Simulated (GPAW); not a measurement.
# O K edges of SrCrO3, MnPbO3 and KBiO3

How do the cations around the absorber shape the O K edge?

Each spectrum comes from a core-hole supercell calculation (GPAW, LDA (with +U on some cations), excited-electron core hole (neutral cell), supercells with 5.5 to 7.4 Å between holes, Gaussian full width 0.9 eV up to 4 eV, rising linearly to 3.5 eV at 25 eV, without spin-orbit coupling). Logs are left out.

## (1) The absorbers

| crystal | absorber's surroundings | own zero (eV) | rising edge (eV) | first and strongest maxima up to 24 eV above its own zero, eV (height) |
| --- | --- | --- | --- | --- |
| SrCrO3 (Pm-3m) | 2 Cr at 1.95 Å (linear, site symmetry 4/mmm) | 522.3 | 525.6 | 3.8 eV (1.05), 4.7 eV (1.06), 7.0 eV (2.02) and 14.6 eV (2.02) |
| MnPbO3 (Pm-3m) | 2 Mn at 1.96 Å (linear, site symmetry 4/mmm) | 523.9 | 523.9 | 0.6 eV (1.30), 3.5 eV (2.11), 10.9 eV (1.87) and 12.6 eV (1.73) |
| KBiO3 (Pm-3m) | 2 Bi at 2.14 Å (linear, site symmetry 4/mmm) | 522.6 | 522.9 | 1.0 eV (1.27), 6.5 eV (2.69), 8.3 eV (2.53) and 18.9 eV (1.06) |

The rising edge is the photon energy at which the scaled intensity first reaches 0.6 (total-energy differences, less 8.8 eV, the free-atom term for the hole's spin; none where the hole was spin-polarised); it carries a common error. In the free atom LDA prices this hole about 4 eV below PBE, which is itself good to a few eV.

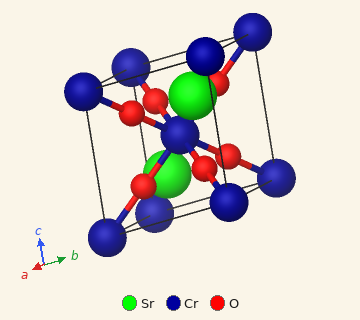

SrCrO3 (Pm-3m) (strontium green, chromium blue, oxygen red). Bonds to atoms that aren't drawn are left out. Some periodic images of atoms are drawn too.

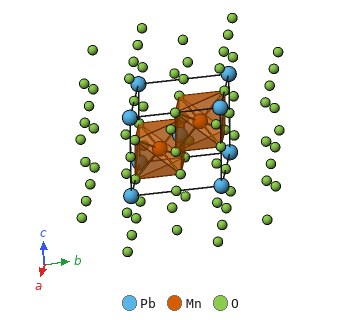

MnPbO3 (Pm-3m) (lead blue, manganese orange, oxygen green). Some periodic images of atoms are drawn too.

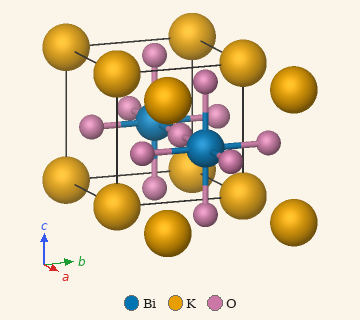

KBiO3 (Pm-3m) (bismuth blue, potassium orange, oxygen pink). 2×1×1 cells are drawn. Some periodic images of atoms are drawn too.

## (2) The spectra

Energy from 522.3 eV, the lowest zero; each curve has a mean of 1 over its first 20 eV:

```tsv
E (eV)	SrCrO3	MnPbO3	KBiO3
-2.0	0.00	0.00	0.00
-0.5	0.00	0.00	0.01
1.0	0.00	0.06	1.05
2.5	0.03	1.17	0.48
4.0	1.00	1.10	0.07
5.5	0.76	2.00	0.59
7.0	2.02	0.26	2.66
8.5	1.44	0.00	2.52
10.0	0.52	0.09	1.37
11.5	0.83	1.16	0.97
13.0	1.64	1.78	0.69
14.5	2.01	1.70	0.30
16.0	1.46	0.99	0.45
17.5	0.60	0.93	0.85
19.0	0.57	1.08	1.06
20.5	0.87	1.10	0.90
22.0	0.97	0.78	0.64
23.5	0.76	0.48	0.69
25.0	0.56	0.39	0.88
26.5	0.48	0.45	1.21
28.0	0.52	0.52	1.47
29.5	0.64	0.53	1.52
31.0	0.76	0.54	1.38
```

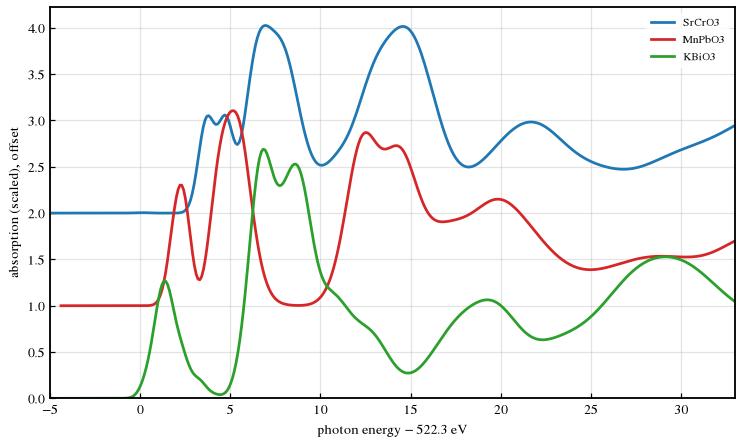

The O K edges.

## (3) Reading

After the best relative shift (up to 4 eV allowed) the most alike pair, MnPbO3 (Pm-3m) and SrCrO3 (Pm-3m), differs by 41 % r.m.s., the least alike, KBiO3 (Pm-3m) and SrCrO3 (Pm-3m), by 64 %. Between 0 and 20 eV on the axis shown, these two part most near 14.6 eV, where SrCrO3 (Pm-3m) is higher by 1.7. The rising edges span 2.7 eV, lowest for KBiO3 (Pm-3m). For SrCrO3 (Pm-3m): a K edge sees empty p states; the first features are O p mixed into the empty d states of the Cr neighbours, and the broad ones above probably into the cations' higher empty bands. For MnPbO3 (Pm-3m): a K edge sees empty p states; the first features are O p mixed into the empty d states of the Mn neighbours, and the broad ones above probably into the cations' higher empty bands. For KBiO3 (Pm-3m): a K edge sees empty p states on the absorber.

The hole lies in one spin channel, while the script sums the empty states of both and takes the lower zero; where the two channels are split, this blurs and shifts the curve. The spins start antiferromagnetically in a simple order, which needn't be the measured one; gap and edge can depend on it. Lifetime broadening is put in by hand, and intensities beyond about 20 eV depend on it. Meshes are coarse enough for small ripples in SrCrO3 (Pm-3m) and MnPbO3 (Pm-3m). No gap over 0.35 eV is found on the unit cell's mesh (right for a metal, a fault of the functional for a small-gap or correlated insulator) in SrCrO3 (Pm-3m), MnPbO3 (Pm-3m) and KBiO3 (Pm-3m). Some cells keep the holes under 6.5 Å apart, so shapes are probably not fully converged. The structures are entries of the Materials Project (computed), used as given.

Wall times in the study that this comes from, which may hold more runs than are used here (GPAW, cutoff 500 eV), on shared hosts:

| run | level | formula | atoms | k-mesh | spectrum's k-mesh | empty bands | core hole | hardware | wall time |
| --- | --- | --- | --- | --- | --- | --- | --- | --- | --- |
| SCF | LDA | KBiO3 | 5 | 6×6×6 | – | – | – | 4 MPI ranks of Arm Neoverse V2 | 12 s |
| SCF | LDA | KBiO3 | 20 | 4×4×4 | – | – | – | 4 MPI ranks of Arm Neoverse V2 | 2.1 min |
| core-level spectrum | LDA | KBiO3 | 20 | 4×4×4 | 5×5×5 | 189 | XCH | 4 MPI ranks of Arm Neoverse V2 | 12 min |
| SCF | LDA, spin-polarised | MnPbO3 | 10 | 5×5×5 | – | – | – | 4 MPI ranks of Arm Neoverse V2 | 2 min |
| SCF | LDA, spin-polarised | MnPbO3 | 10 | 4×4×4 | – | – | – | 4 MPI ranks of Arm Neoverse V2 | 2.1 min |
| core-level spectrum | LDA, spin-polarised | MnPbO3 | 10 | 4×4×4 | 5×5×5 | 84 | XCH | 4 MPI ranks of Arm Neoverse V2 | 7.9 min |
| SCF | LDA+U, spin-polarised | SrCrO3 | 10 | 5×5×5 | – | – | – | 4 MPI ranks of Arm Neoverse V1 | 2.1 min |
| SCF | LDA+U, spin-polarised | SrCrO3 | 10 | 4×4×4 | – | – | – | 4 MPI ranks of Arm Neoverse V1 | 90 s |
| core-level spectrum | LDA+U, spin-polarised | SrCrO3 | 10 | 4×4×4 | 5×5×5 | 83 | XCH | 4 MPI ranks of Arm Neoverse V1 | 3 min |

[Logs are printed without paths, hosts, clocks, repeated set-up lines and the standing remarks that a program may print on its own settings, such as how far it seeks lower states.]

[Hosts, paths, dates, database ids (printed as entryN), source tags and the programs' standing remarks are cut or masked in the printed files.]
